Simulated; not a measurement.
# Lattice vibrations of Zr along high-symmetry lines

Zirconium (Zr, space group P6₃/mmc, No. 194); a = 3.232 Å and c = 5.179 Å. The phonons were computed with PBE by density-functional perturbation theory on 3 × 3 × 2 wavevectors. The density of states beside it is slightly smoothed.

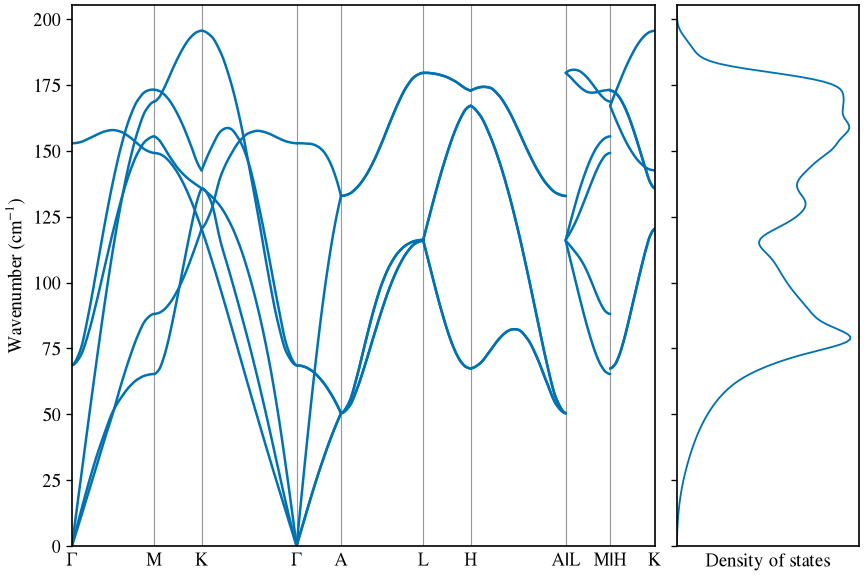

**What is the highest frequency on the path, in cm⁻¹ and in THz?** 196 cm⁻¹, which is 5.86 THz.

**What do the slopes of the acoustic branches at Γ tell?** Next to Γ, towards M, the slopes of the three acoustic branches are 1.7, 2.0 and 4.0 km/s; these are the speeds of sound in that direction.

**How many atoms does the primitive cell hold, judging by the number of branches?** Two: there are 6 branches, three for each atom.

**Which of the acoustic branches coincide along a line from Γ?** Along Γ–A, for example, the two lowest branches coincide: they are the transverse acoustic pair, which reaches 50.4 cm⁻¹ at A.

Cost of the run (DFPT phonons and electron-phonon coupling, PBE, Zr, 2 atoms, k-mesh 12×12×6, cutoff 789.1 eV, q-mesh 3×3×2): 2.6 min of wall time on 16 threads of Arm Neoverse V1, shared host.
